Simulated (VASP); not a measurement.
# Lattice of In2Ni3S2 across functionals and dispersion corrections

Aim: relax In2Ni3S2 at several levels and hold each cell against experiment. The levels: LDA, PBEsol, r2SCAN, r2SCAN + rVV10, BLYP + D3(BJ), optB88-vdW and SCAN. The start is a computed cell from the Materials Project.

Calculated with VASP 6.6.1; LDA, spin-polarised from a ferromagnetic start; plane waves and PAW (In_d, Ni, S), in the first sound run; inputs show where later runs differ.

Experimental background.

“Quantum Linear Magnetoresistance and Fermi Liquid Behavior in Kagome Metal Ni3In2S2” (2024, arxiv:2402.10096) reports for Ni3In2S2, shandite, by X-ray diffraction, refined (Bridgman-type melt-grown crystal, 300 K): lattice constant a (a = b, hexagonal setting) 5.37 Å [room-temperature value]; lattice constant c (c, hexagonal setting) 13.53 Å [room-temperature value].

Report form: the programs' logs are mostly left out.

### 1. Starting point

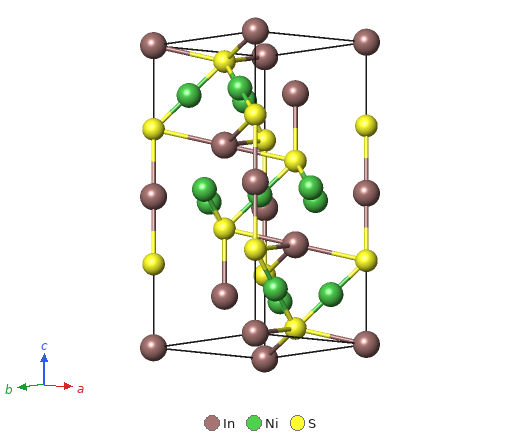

The starting structure, seen from a free direction (indium brown, nickel green, sulfur yellow). This picture shows the conventional cell, with its axes. Bonds to atoms that aren't drawn are left out. Some periodic images of atoms are drawn too.

### 2. Relaxation with LDA

Properties are meant for the cell that this level of theory prefers, so cell and atoms are relaxed first (ISIF = 3) until forces and stress are small; EDIFFG sets the threshold. LDA, the lowest rung, knows the local density alone.

Contents of INCAR:

```
SYSTEM = In2Ni3S2
PREC = Accurate
ENCUT = 520
EDIFF = 1E-06
NELM = 100
ISMEAR = -1
SIGMA = 0.05
LREAL = .FALSE.
ALGO = Normal
GGA = CA
NBANDS = 47
ISPIN = 2
MAGMOM = 0 0 1 1 1 0 0
LASPH = .TRUE.
LMAXMIX = 4
LORBIT = 11
LWAVE = .FALSE.
LCHARG = .FALSE.
KPAR = 8
IBRION = 2
NSW = 60
ISIF = 3
EDIFFG = -0.01
```

Contents of POSCAR:

```
In2Ni3S2
1.0
    2.6888421947      1.5524037649      4.4940345138
   -2.6888421947      1.5524037649      4.4940345138
    0.0000000000     -3.1048075299      4.4940345138
In Ni S
2 3 2
Direct
    0.5000000000      0.5000000000      0.5000000000
    0.0000000000      0.0000000000      0.0000000000
    0.5000000000      0.0000000000      0.0000000000
    0.0000000000      0.5000000000      0.0000000000
    0.0000000000      0.0000000000      0.5000000000
    0.7230808100      0.7230808100      0.7230808100
    0.2769191900      0.2769191900      0.2769191900
```

Contents of KPOINTS:

```
Automatic mesh
0
Gamma
6 6 6
0 0 0
```

PAW data sets: In_d, Ni and S (PBE family, release 64).

Started as:

```sh
mpirun -np 8 vasp_std
```

The job ended after 3.5 min (8 MPI ranks of AMD EPYC 9R45, shared host; peak memory 3.3 GiB).

The moments of the start collapse, so the state is non-magnetic; other starts or orders were not tried. The PAW data sets were made with PBE, though LDA sets exist; this is a small mismatch. The run keeps the 12 symmetry operations of its start, so it cannot find a distortion of lower symmetry.

Relaxation path:

```
step  energy less that of the first step (eV)  largest force (eV/Å)  pressure (GPa)  volume (Å³)
   1                                   0.0000                0.2226           -5.57       112.55
   2                                  -0.0179                1.2644            5.47       103.69
   3                                  -0.0896                0.5201           -0.25       107.72
   4                                  -0.1077                0.2245           -0.11       106.75
   5                                  -0.1114                0.0048            0.06       106.03
   6                                  -0.1114                0.0163            0.07       106.07
   7                                  -0.1114                0.0258            0.02       106.10
   8                                  -0.1116                0.0112            0.04       106.15
   9                                  -0.1116                0.0041           -0.04       106.19
```

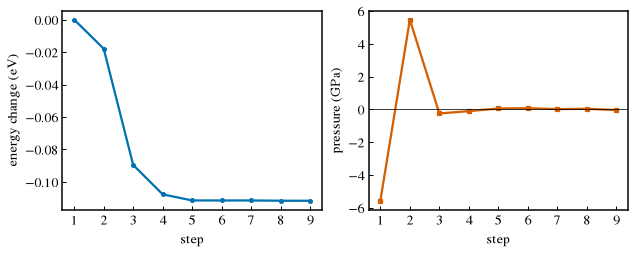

Energy and pressure along the relaxation.

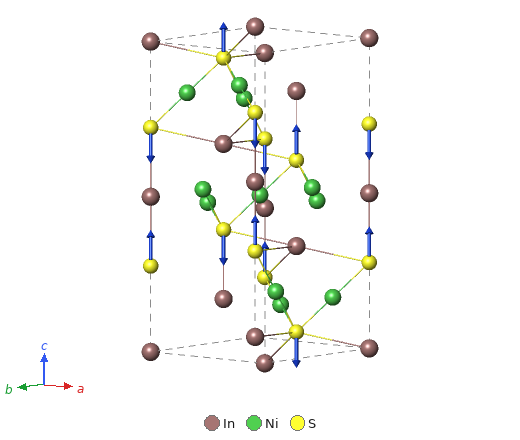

Displacements in the relaxation, exaggerated, measured against the changing cell; the longest in the cell stands for 0.03 Å. Bonds to atoms that aren't drawn are left out. Some periodic images of atoms are drawn too.

```
conventional cell, symmetrised  before   after  change
                         a (Å)   5.378   5.270  -2.0 %
                         b (Å)   5.378   5.270  -2.0 %
                         c (Å)  13.482  13.247  -1.7 %
              volume (Å³/atom)   16.08   15.17  -5.7 %
```

The atoms that moved most (Å, as changes of fractional coordinates times the final cell):

```
atom     dx     dy      dz  length
  S7  0.000  0.000   0.033   0.033
  S6  0.000  0.000  -0.033   0.033
```

The relaxed structure:

```cif
data_structure
_symmetry_space_group_name_H-M 'P 1'
_symmetry_Int_Tables_number 1
_cell_length_a 5.3623
_cell_length_b 5.3623
_cell_length_c 5.3623
_cell_angle_alpha 58.861
_cell_angle_beta 58.861
_cell_angle_gamma 58.861
_cell_volume 106.19
loop_
_atom_site_label
_atom_site_type_symbol
_atom_site_fract_x
_atom_site_fract_y
_atom_site_fract_z
_atom_site_occupancy
In1 In 0.50000 0.50000 0.50000 1
In2 In 0.00000 0.00000 0.00000 1
Ni3 Ni 0.50000 0.00000 0.00000 1
Ni4 Ni 0.00000 0.50000 0.00000 1
Ni5 Ni 0.00000 0.00000 0.50000 1
S6 S 0.72060 0.72060 0.72060 1
S7 S 0.27940 0.27940 0.27940 1
```

This step gave:

```
electrons                       : 68
bands                           : 47
irreducible k-points            : 32
symmetry operations             : 12
free energy (TOTEN)             : -39.22 eV
energy at zero smearing         : -39.21 eV
Fermi energy                    : 8.984 eV
pressure                        : -0.04160 GPa
metallic                        : yes
SCF cycles over all ionic steps : 83
```

The spin moment in the PAW sphere vanishes on all atoms.

It ends with a largest force of 0.004 eV/Å and a pressure of -0.04 GPa. The conventional cell has a = 5.270 and c = 13.247 Å.

### 3. Relaxation with PBEsol

This step: PBEsol, spin-polarised from a ferromagnetic start; plane waves and PAW (In_d, Ni, S) (VASP 6.6.1).

PBEsol restores the gradient expansion of exchange and is tuned for the cells of solids.

INCAR, as its differences from that of step 2:

```diff
@@ -9,3 +9,3 @@
 ALGO = Normal
-GGA = CA
+GGA = PS
 NBANDS = 47
```

POSCAR is that of step 2.

KPOINTS is that of step 2.

Started as:

```sh
mpirun -np 8 vasp_std
```

The job ended after 3.4 min (8 MPI ranks; peak memory 3.9 GiB).

The PAW data sets were made with PBE, which is usual practice but a small mismatch for other functionals.

Relaxation path:

```
step  energy less that of the first step (eV)  largest force (eV/Å)  pressure (GPa)  volume (Å³)
   1                                   0.0000                0.0326           -2.30       112.55
   2                                  -0.0113                0.4778            1.42       108.84
   3                                  -0.0174                0.3076            0.10       110.21
   4                                  -0.0236                0.1145            0.05       109.68
   5                                  -0.0245                0.0257            0.05       109.43
   6                                  -0.0245                0.0143            0.07       109.40
   7                                  -0.0245                0.0193            0.00       109.41
   8                                  -0.0246                0.0123           -0.02       109.43
   9                                  -0.0246                0.0054           -0.05       109.44
```

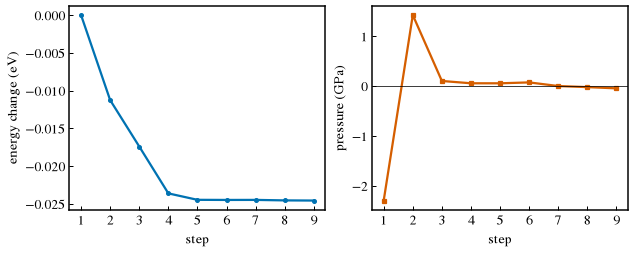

Energy and pressure along the relaxation.

```
conventional cell, symmetrised  before   after  change
                         a (Å)   5.378   5.321  -1.1 %
                         b (Å)   5.378   5.321  -1.1 %
                         c (Å)  13.482  13.390  -0.7 %
              volume (Å³/atom)   16.08   15.63  -2.8 %
```

The atoms that moved most (Å, as changes of fractional coordinates times the final cell):

```
atom     dx     dy      dz  length
  S7  0.000  0.000   0.023   0.023
  S6  0.000  0.000  -0.023   0.023
```

Final coordinates:

```cif
data_structure
_symmetry_space_group_name_H-M 'P 1'
_symmetry_Int_Tables_number 1
_cell_length_a 5.4184
_cell_length_b 5.4184
_cell_length_c 5.4184
_cell_angle_alpha 58.813
_cell_angle_beta 58.813
_cell_angle_gamma 58.813
_cell_volume 109.44
loop_
_atom_site_label
_atom_site_type_symbol
_atom_site_fract_x
_atom_site_fract_y
_atom_site_fract_z
_atom_site_occupancy
In1 In 0.50000 0.50000 0.50000 1
In2 In 0.00000 0.00000 0.00000 1
Ni3 Ni 0.50000 0.00000 0.00000 1
Ni4 Ni 0.00000 0.50000 0.00000 1
Ni5 Ni 0.00000 0.00000 0.50000 1
S6 S 0.72136 0.72136 0.72136 1
S7 S 0.27864 0.27864 0.27864 1
```

This step gave:

* free energy (TOTEN): -36.49 eV
* energy at zero smearing: -36.47 eV
* Fermi energy: 8.761 eV
* pressure: -0.04847 GPa
* SCF cycles over all ionic steps: 75

It ends at 15.63 Å³/atom, -2.8 % from the start, with -0.05 GPa left. The conventional cell has a = 5.321 and c = 13.390 Å.

### 4. Relaxation with r2SCAN

This step: r2SCAN, spin-polarised from a ferromagnetic start; plane waves and PAW (In_d, Ni, S) (VASP 6.6.1).

r2SCAN adds the kinetic-energy density, costs more than a GGA and is run with LASPH.

INCAR, as its differences from that of step 3:

```diff
@@ -9,3 +9,4 @@
 ALGO = Normal
-GGA = PS
+METAGGA = R2SCAN
+LASPH = .TRUE.
 NBANDS = 47
@@ -13,3 +14,2 @@
 MAGMOM = 0 0 1 1 1 0 0
-LASPH = .TRUE.
 LMAXMIX = 4
```

POSCAR is that of step 3.

KPOINTS is that of step 3.

Started as:

```sh
mpirun -np 8 vasp_std
```

Elapsed: 7.2 min, on 8 MPI ranks; peak memory 4.2 GiB.

Little changed from the start: no atom moved by 0.005 Å and no cell edge by 0.1 %.

It ends at 16.09 Å³/atom, +0.1 % from the start, with 0.00 GPa left. The conventional cell has a = 5.379 and c = 13.487 Å.

### 5. Relaxation with r2SCAN + rVV10

This step: r2SCAN with rVV10, spin-polarised from a ferromagnetic start; plane waves and PAW (In_d, Ni, S) (VASP 6.6.1).

LUSE_VDW switches on a nonlocal correlation term for dispersion.

INCAR, as its differences from that of step 4:

```diff
@@ -10,2 +10,6 @@
 METAGGA = R2SCAN
+LUSE_VDW = .TRUE.
+IVDW_NL = 2
+BPARAM = 11.95
+CPARAM = 0.0093
 LASPH = .TRUE.
```

POSCAR is that of step 4.

KPOINTS is that of step 4.

Started as:

```sh
mpirun -np 8 vasp_std
```

The job ended after 15 min (8 MPI ranks; peak memory 6.4 GiB).

The steps of the relaxation:

```
step  energy less that of the first step (eV)  largest force (eV/Å)  pressure (GPa)  volume (Å³)
   1                                   0.0000                0.0483           -1.12       112.55
   2                                  -0.0033                0.2283            0.70       110.73
   3                                  -0.0044                0.1684            0.04       111.33
   4                                  -0.0061                0.0505            0.03       111.08
   5                                  -0.0063                0.0044            0.00       110.95
```

```
conventional cell, symmetrised  before   after  change
                         a (Å)   5.378   5.348  -0.5 %
                         b (Å)   5.378   5.348  -0.5 %
                         c (Å)  13.482  13.437  -0.3 %
              volume (Å³/atom)   16.08   15.85  -1.4 %
```

The atoms that moved most (Å, as changes of fractional coordinates times the final cell):

```
atom     dx     dy      dz  length
  S7  0.000  0.000   0.013   0.013
  S6  0.000  0.000  -0.013   0.013
```

Final coordinates:

```cif
data_structure
_symmetry_space_group_name_H-M 'P 1'
_symmetry_Int_Tables_number 1
_cell_length_a 5.4403
_cell_length_b 5.4403
_cell_length_c 5.4403
_cell_angle_alpha 58.883
_cell_angle_beta 58.883
_cell_angle_gamma 58.883
_cell_volume 110.95
loop_
_atom_site_label
_atom_site_type_symbol
_atom_site_fract_x
_atom_site_fract_y
_atom_site_fract_z
_atom_site_occupancy
In1 In 0.50000 0.50000 0.50000 1
In2 In 0.00000 0.00000 0.00000 1
Ni3 Ni 0.50000 0.00000 0.00000 1
Ni4 Ni 0.00000 0.50000 0.00000 1
Ni5 Ni 0.00000 0.00000 0.50000 1
S6 S 0.72209 0.72209 0.72209 1
S7 S 0.27791 0.27791 0.27791 1
```

It ends at 15.85 Å³/atom, -1.4 % from the start, with 0.00 GPa left. The conventional cell has a = 5.348 and c = 13.437 Å. Against plain r2SCAN, the dispersion term moves a by -0.6 % and c by -0.4 %.

### 6. Relaxation with BLYP + D3(BJ)

This step: BLYP with D3(BJ), spin-polarised from a ferromagnetic start; plane waves and PAW (In_d, Ni, S) (VASP 6.6.1).

BLYP comes from molecular chemistry and underbinds dense solids. A dispersion term adds the long-range attraction that semilocal functionals lack. D3 with Becke-Johnson damping keeps a finite attraction at short range.

Contents of INCAR:

```
SYSTEM = In2Ni3S2
PREC = Accurate
ENCUT = 520
EDIFF = 1E-06
NELM = 100
ISMEAR = -1
SIGMA = 0.05
LREAL = .FALSE.
ALGO = Normal
GGA = B5
ALDAX = 1
AGGAX = 1
AGGAC = 1
ALDAC = 0
IVDW = 12
VDW_S6 = 1
VDW_S8 = 2.6996
VDW_A1 = 0.4298
VDW_A2 = 4.2359
NBANDS = 47
ISPIN = 2
MAGMOM = 0 0 1 1 1 0 0
LASPH = .TRUE.
LMAXMIX = 4
LORBIT = 11
LWAVE = .FALSE.
LCHARG = .FALSE.
KPAR = 8
IBRION = 2
NSW = 60
ISIF = 3
EDIFFG = -0.01
```

POSCAR is that of step 5.

KPOINTS is that of step 5.

Started as:

```sh
mpirun -np 8 vasp_std
```

Wall time 4 min (8 MPI ranks); peak memory 4 GiB; 32 min of CPU time.

It ends at 16.24 Å³/atom, +1.0 % from the start, with 0.02 GPa left. The conventional cell has a = 5.439 and c = 13.314 Å.

### 7. Relaxation with optB88-vdW

This step: optB88-vdW, spin-polarised from a ferromagnetic start; plane waves and PAW (In_d, Ni, S) (VASP 6.6.1).

optB88-vdW pairs nonlocal correlation with a B88-type exchange refitted to the binding of molecular dimers.

Contents of INCAR:

```
SYSTEM = In2Ni3S2
PREC = Accurate
ENCUT = 520
EDIFF = 1E-06
NELM = 100
ISMEAR = -1
SIGMA = 0.05
LREAL = .FALSE.
ALGO = Normal
GGA = BO
AGGAC = 0
LUSE_VDW = .TRUE.
PARAM1 = 0.1833333333
PARAM2 = 0.22
LASPH = .TRUE.
NBANDS = 47
ISPIN = 2
MAGMOM = 0 0 1 1 1 0 0
LMAXMIX = 4
LORBIT = 11
LWAVE = .FALSE.
LCHARG = .FALSE.
KPAR = 8
IBRION = 2
NSW = 60
ISIF = 3
EDIFFG = -0.01
```

POSCAR is that of step 6.

KPOINTS is that of step 6.

Started as:

```sh
mpirun -np 8 vasp_std
```

It took 12 min on 8 MPI ranks; peak memory 7.2 GiB.

It ends at 16.61 Å³/atom, +3.3 % from the start, with -0.06 GPa left. The conventional cell has a = 5.446 and c = 13.574 Å.

### 8. Relaxation with SCAN

This step: SCAN, spin-polarised from a ferromagnetic start; plane waves and PAW (In_d, Ni, S) (VASP 6.6.1).

SCAN adds the kinetic-energy density; it is numerically more delicate than r2SCAN.

INCAR, as its differences from that of step 7:

```diff
@@ -9,7 +9,3 @@
 ALGO = Normal
-GGA = BO
-AGGAC = 0
-LUSE_VDW = .TRUE.
-PARAM1 = 0.1833333333
-PARAM2 = 0.22
+METAGGA = SCAN
 LASPH = .TRUE.
```

POSCAR is that of step 7.

KPOINTS is that of step 7.

Started as:

```sh
mpirun -np 8 vasp_std
```

Wall time 16 min (8 MPI ranks); peak memory 4.2 GiB; 2.2 h of CPU time.

It ends at 15.87 Å³/atom, -1.3 % from the start, with 0.00 GPa left. The conventional cell has a = 5.345 and c = 13.471 Å.

### 9. The cells as a table

This step: relaxed cells at several levels; plane waves and PAW (VASP 6.6.1).

No new run; the numbers come from the runs before.

Lengths are those of the conventional cell; cost is the wall time of each run, as given at its step, times its ranks, without the set-up around it. Results by level, by row:

```
         level  volume (Å³/atom)  change from the start (%)  a (Å)  c (Å)  largest site moment (μB)  cost (core minutes)
           LDA             15.17                       -5.7   5.27  13.25                         0                 28.3
        PBEsol             15.63                       -2.8  5.321  13.39                         0                 27.5
        r2SCAN             16.09                        0.1  5.379  13.49                     0.004                   58
r2SCAN + rVV10             15.85                       -1.4  5.348  13.44                         0                  119
 BLYP + D3(BJ)             16.24                          1  5.439  13.31                         0                 32.4
    optB88-vdW             16.61                        3.3  5.446  13.57                         0                 98.3
          SCAN             15.87                       -1.3  5.345  13.47                      0.01                  130
```

### 10. What came out

- volume, LDA: 15.17 Å³/atom
- volume, PBEsol: 15.63 Å³/atom
- volume, r2SCAN: 16.09 Å³/atom
- volume, r2SCAN + rVV10: 15.85 Å³/atom
- volume, BLYP + D3(BJ): 16.24 Å³/atom
- volume, optB88-vdW: 16.61 Å³/atom
- volume, SCAN: 15.87 Å³/atom

**Reading.** For In2Ni3S2 the levels give volumes between 15.17 Å³/atom (LDA) and 16.61 Å³/atom (optB88-vdW), a spread of 9.5 %, while the cost of the finished runs spans a factor of 4.7. Within 1 % of experiment on every length: r2SCAN, r2SCAN + rVV10 and SCAN. The nearest is r2SCAN. Thermal and zero-point expansion, often some tenths of a per cent in length, bear on this order: with the measured lengths lowered by an assumed 0.4 % the nearest becomes SCAN. The costs hold the number of ionic steps as well as the price of the functional. All runs lost the moments they were started with, so they describe a non-magnetic state; an order that doesn't fit this cell would change the volume. Adding rVV10 to r2SCAN changes the volume by -1.5 % (a by -0.6 % and c by -0.4 %). Within 0.02 Å all end in space group R-3m; the runs can't lower the symmetry of the start. Only the typed magnetic starts were tried, so the magnetic ground state may differ and with it the other results. Each is a single relaxation on the plane waves of the start cell, so larger changes of volume carry a basis-set error that was not tested here.

Calculation against experiment:

| quantity | measured | LDA | PBEsol | r2SCAN | r2SCAN + rVV10 | BLYP + D3(BJ) | optB88-vdW | SCAN |
| --- | --- | --- | --- | --- | --- | --- | --- | --- |
| lattice constant a (Å) | 5.37 | 5.270 (-1.9 %) | 5.321 (-0.9 %) | 5.379 (+0.2 %) | 5.348 (-0.4 %) | 5.439 (+1.3 %) | 5.446 (+1.4 %) | 5.345 (-0.5 %) |
| lattice constant c (Å) | 13.53 | 13.247 (-2.1 %) | 13.390 (-1.0 %) | 13.487 (-0.3 %) | 13.437 (-0.7 %) | 13.314 (-1.6 %) | 13.574 (+0.3 %) | 13.471 (-0.4 %) |

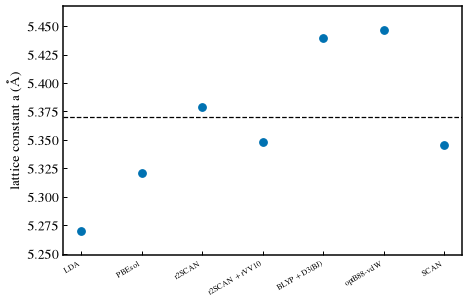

The lattice constant a by level; the dashed line is the measured value.

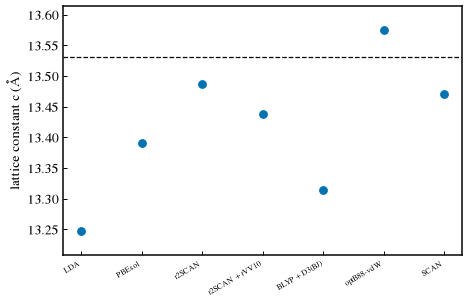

The lattice constant c by level; the dashed line is the measured value.

Measured values from arxiv:2402.10096 (2024).

How well it matches: For the lattice constant a, of the levels listed nearest comes r2SCAN (+0.2 %) and farthest LDA (-1.9 %). For the lattice constant c, of the levels listed nearest comes r2SCAN (-0.3 %) and farthest LDA (-2.1 %). The magnetic state of these runs (no moments) need not be that of the sample, so the match is not graded. For lattice constants the calculation has a static lattice, without zero-point motion or thermal expansion (measured at up to 300 K).

[Lines on the potential files, build, host, timing and source positions are cut from VASP's logs without a mark.]

[Logs are printed without paths, hosts, clocks, repeated set-up lines and the standing remarks that a program may print on its own settings, such as how far it seeks lower states.]

[Hosts, paths, dates, database ids (printed as entryN), source tags and the programs' standing remarks are cut or masked in the printed files.]

[A measured line is paired with the nearest computed mode of its activity, which favours agreement.]

[In band tables of VASP the shares of atoms and orbitals are scaled to a sum of 1 inside the atoms' spheres.]
